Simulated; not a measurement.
**Run report: Li2Se, single-point calculation**

Li2Se (Fm-3m, 3 atoms in the cell), computed with DFT PBE, scalar-relativistic, plane waves, PAW, no spin polarisation.

The structure derives from an entry of the Crystallography Open Database. It belongs to a series of runs on one base structure; here: volume 18.058 Å³/atom. Figures and captions count atoms from 1; the log counts them from 0 in places.

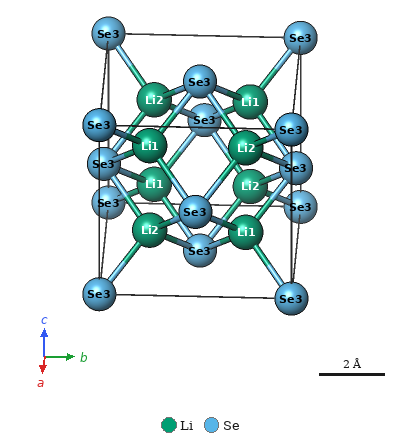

The structure (ball-and-stick view of the cell 4 times as large as that of the calculation, set on its symmetry axes, seen at an oblique angle; atoms are numbered from 1 in the order of the input).

Input
```yaml
crystal:
  lattice:
    - [0.0, 3.0031987212, 3.0031987212]
    - [3.0031987212, 0.0, 3.0031987212]
    - [3.0031987212, 3.0031987212, 0.0]
  atoms:
    - { symbol: Li, position: [0.25, 0.25, 0.25] }
    - { symbol: Li, position: [0.75, 0.75, 0.75] }
    - { symbol: Se, position: [0.0, 0.0, 0.0] }
basis:
  ecutwfc: 420
  ecutrho_ratio: 4
kpoints:
  mp_grid: { grid: [10, 10, 10] }
hamiltonian:
  xc: pbe
scf:
  occupations: { method: gaussian, width: 0.05 }
output:
  forces: true
  stress: true
  eigenvalues: true
```

Run on 8 threads of Intel Xeon @ 2.50GHz (Skylake/Cascade Lake), 32 GiB of memory available, shared host.

Run as:
```bash
dft run input.yaml --threads 8 --pin off --max-ram 15360MiB --backend cpu --events-out ev --progress --plain --runs-dir out
```

Log
```
Engine: dft, x86_64-unknown-linux-gnu
Pseudopotentials: kind: paw
Pseudopotential: Li, paw, valence charge 3, recommended cutoff 420 eV (normal), Li.paw
Pseudopotential: Se, paw, valence charge 16, recommended cutoff 420 eV (normal), Se.paw
Functional definition: PBE
  parameter kappa = 0.804
  parameter beta = 0.06672455060314922
  exchange = pbe_x(kappa = kappa, mu = beta*pi^2/3)
  correlation = pbe_c(beta = beta)
Crystal: 3 atoms, lattice volume = 54.173 Å³
Basis set: ecut = 420 eV, 1067 PW (Γ), exchange–correlation on 60×60×60 points (8 copies of the dense FFT grid, shifted against one another)
Bands: 15, of which v1, the nominal top of the filled ones, is band 11 counted from 1 (10 counted from 0)
Symmetry: 48 space group operations
Space group: Fm-3m (ITA 225), of the structure as read, at distance tolerance 3.8e-5 Å
k-points: 47 of 1000
Non-local potential: Li, projectors of the file, l = 0: 3, l = 1: 2, l = 2: 1
Non-local potential: Se, projectors of the file, l = 0: 2, l = 1: 2, l = 2: 3, l = 3: 1
PAW form: soft (Blöchl's): semilocal exchange-correlation on the pseudo side does not see the compensation charge
PAW one-centre angular grid: Li, 110 points (default); XC on 64 Gauss nodes
PAW one-centre angular grid: Se, 590 points (default); XC on 64 Gauss nodes
Initial density: superposition of atomic densities (neutral atoms: chi_scale 0, normalization atom), corrected by the library's trained network
Initial wavefunctions: pseudopotential atomic-orbital guess
Functional: x = pbe(κ = 0.804, μ = 0.2195149727645171), c = pbe(β = 0.06672455060314922)
SCF iter   1: F=—  HF=-5882.266224 eV  |F-HF|=—  |Δ(HF+E_count)|=         —  Δρ=4.26e-4  dr2=9.47e-5  ethr=1.77e-3  ⟨swp⟩=5.4  Hψ=3210  notcnv=0
preconditioner: auto → none  [insulator: Δε(μ)=2.986 eV  Ē_g=10.381 eV  σ=0.050 eV  W_gap=1.00  n_scr=14 (ndim 8)  ℏωp=14.3 eV  f_vac=0.048  D(μ)=0.00/eV (n_scr^D=0)  ε∞_Penn≈2.9]
SCF iter   2: F=—  HF=-5882.266191 eV  |F-HF|=—  |Δ(HF+E_count)|=   3.21e-5  Δρ=3.52e-4  dr2=1.12e-4  ethr=4.30e-7  ⟨swp⟩=2.0  Hψ=1598  notcnv=0
SCF iter   3: F=—  HF=-5882.266158 eV  |F-HF|=—  |Δ(HF+E_count)|=   3.34e-5  Δρ=1.69e-4  dr2=2.23e-5  ethr=4.30e-7  ⟨swp⟩=2.9  Hψ=1181  notcnv=0
SCF iter   4: F=—  HF=-5882.266164 eV  |F-HF|=—  |Δ(HF+E_count)|=   5.56e-6  Δρ=6.89e-5  dr2=3.93e-6  ethr=1.01e-7  ⟨swp⟩=2.0  Hψ=1222  notcnv=0
SCF iter   5: F=—  HF=-5882.266162 eV  |F-HF|=—  |Δ(HF+E_count)|=   1.34e-6  Δρ=3.18e-5  dr2=8.30e-7  ethr=1.79e-8  ⟨swp⟩=2.3  Hψ=962  notcnv=0
SCF iter   6: F=—  HF=-5882.266162 eV  |F-HF|=—  |Δ(HF+E_count)|=   3.36e-7  Δρ=1.34e-5  dr2=1.52e-7  ethr=3.77e-9  ⟨swp⟩=2.4  Hψ=1015  notcnv=0
SCF iter   7: F=-5882.266162 eV  HF=-5882.266162 eV  |F-HF|=1.29e-8  |Δ(HF+E_count)|=   6.79e-8  Δρ=3.68e-6  dr2=1.13e-8  ethr=4.55e-10  ⟨swp⟩=4.0  Hψ=2274  notcnv=0
SCF 1 converged in 7 iterations: F = -5882.266162 eV  dr2 = 1.13e-8
  greatest PAW one-centre occupation: 1.000 electrons in one spin orbital (limit 2), on the Se atom at site 2 (counted from 0), in its partial waves of l = 2
```

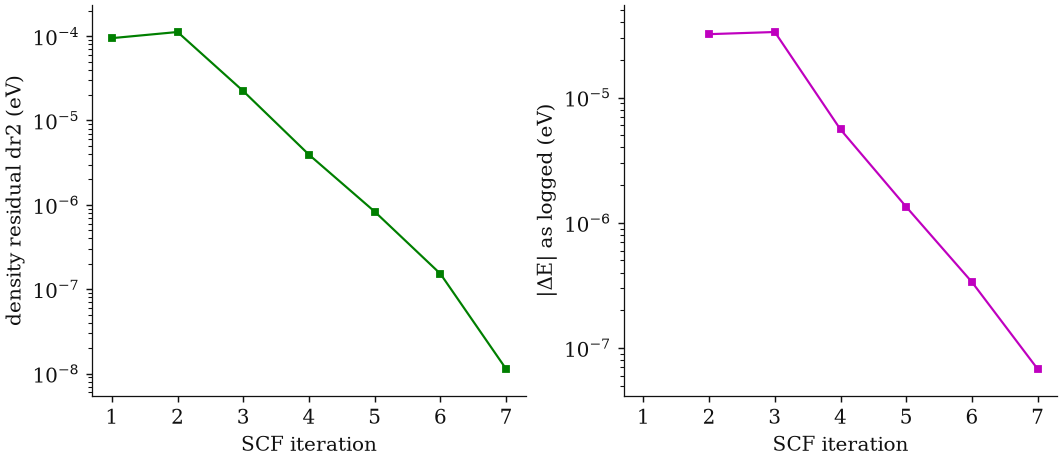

Convergence of the self-consistent field: density residual dr2 and size of the energy change against the SCF iteration. The residual falls almost steadily, with no more than small rises.

```
SCF converged after 7 iterations
Free energy (F): -5882.266162 eV
Harris-Foulkes:  -5882.266162 eV  (|F-HF|=1.29e-8)
Internal energy: -5882.266162 eV  (E = F + TS)
E sigma→0 (E₀):  -5882.266162 eV
Fermi energy:    4.890705 eV
--- Per-component energies (eV) ---
  E_band       = -590.277474
  E_kinetic    = 164.167531
  E_local      = -3020.920291  (includes V_loc(G=0)·N_el)
  E_nonlocal   = -662.864150
  E_hartree    = 1431.391920
  E_xc         = -127.112362
  E_vxc        = -127.759948  (∫ρ·V_xc dr)
  E_paw        = -1952.991158  (= ΣΔE_a)
  E_vpaw       = 194.322424  (= ΣTr[D̂ρ^β])
  E_aug_tail   = -0.000436  (compensation charges beyond the density's cutoff)
  E_ewald      = -1713.937216
  E_smearing   = -0.000000  (= −TS)
  E_closure    = -0.000000  (closes the sum)
  Σ components = -5882.266162   (vs F -5882.266162, Δ=0.00e0)
--- Forces (eV/Å), atoms counted from 1 ---
  atom   1  Li    -0.00000000    -0.00000000    -0.00000000
  atom   2  Li     0.00000000    -0.00000000     0.00000000
  atom   3  Se    -0.00000000     0.00000000    -0.00000000
  max |Σ_I F_I| component: 3.70e-17 eV/Å
--- Stress (GPa, compression-positive) ---
       -0.000502      -0.000000       0.000000
       -0.000000      -0.000502       0.000000
        0.000000       0.000000      -0.000502
  P = ⅓ Tr σ = -0.0005 GPa (-0.005 kbar)
--- Band table (eV; the first three rows and the last of 47) ---
  k-point 0: bands = ["-42.1860", "-42.1860", "-42.1860", "-42.1819", "-42.1819", "-41.2998", "-41.2760", "-7.9907", "3.4000", "3.4000", "3.4000", "6.7775", "9.0282", "9.0282", "9.0282"]
  k-point 1: bands = ["-42.1861", "-42.1860", "-42.1860", "-42.1819", "-42.1819", "-41.2991", "-41.2765", "-7.9594", "2.9537", "3.3394", "3.3394", "7.1235", "9.1816", "9.1816", "9.2604"]
  k-point 2: bands = ["-42.1864", "-42.1860", "-42.1860", "-42.1819", "-42.1819", "-41.2973", "-41.2778", "-7.8744", "2.0800", "3.1937", "3.1937", "7.6858", "9.4840", "9.4840", "9.8989"]
  k-point 46: bands = ["-42.1869", "-42.1864", "-42.1859", "-42.1819", "-42.1819", "-41.2881", "-41.2852", "-7.5123", "1.3796", "1.6361", "1.6798", "8.1064", "10.3290", "10.8036", "12.1455"]
```

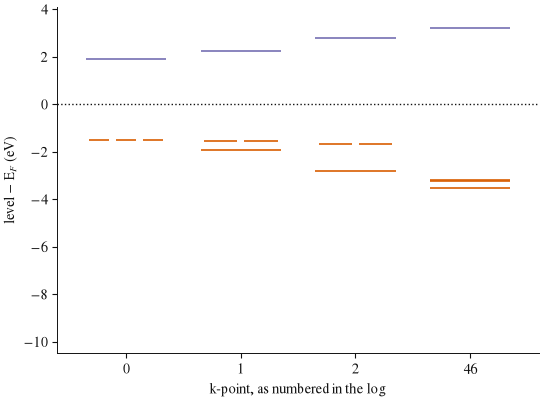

Kohn–Sham levels near the Fermi level (dotted) at the few k-points that the log prints; levels within 0.02 eV of each other stand side by side. Among these points the highest filled and lowest empty levels are 3.38 eV apart; the gap on the full mesh, 2.98 eV, has an edge at a point that isn't printed.

Results in brief

- outcome: converged
- space group (tolerance 0.01 Å): Fm-3m (225)
- electrons treated: 22
- free energy: −5882.2662 eV
- Fermi energy: 4.891 eV
- gap on the k-point mesh: 2.98 eV
- pressure: 0.00 GPa
- largest force (length of the vector): under 0.001 eV/Å
- wall time: 0.58 s (CPU time 2.5 s)
- peak memory: 0.44 GiB
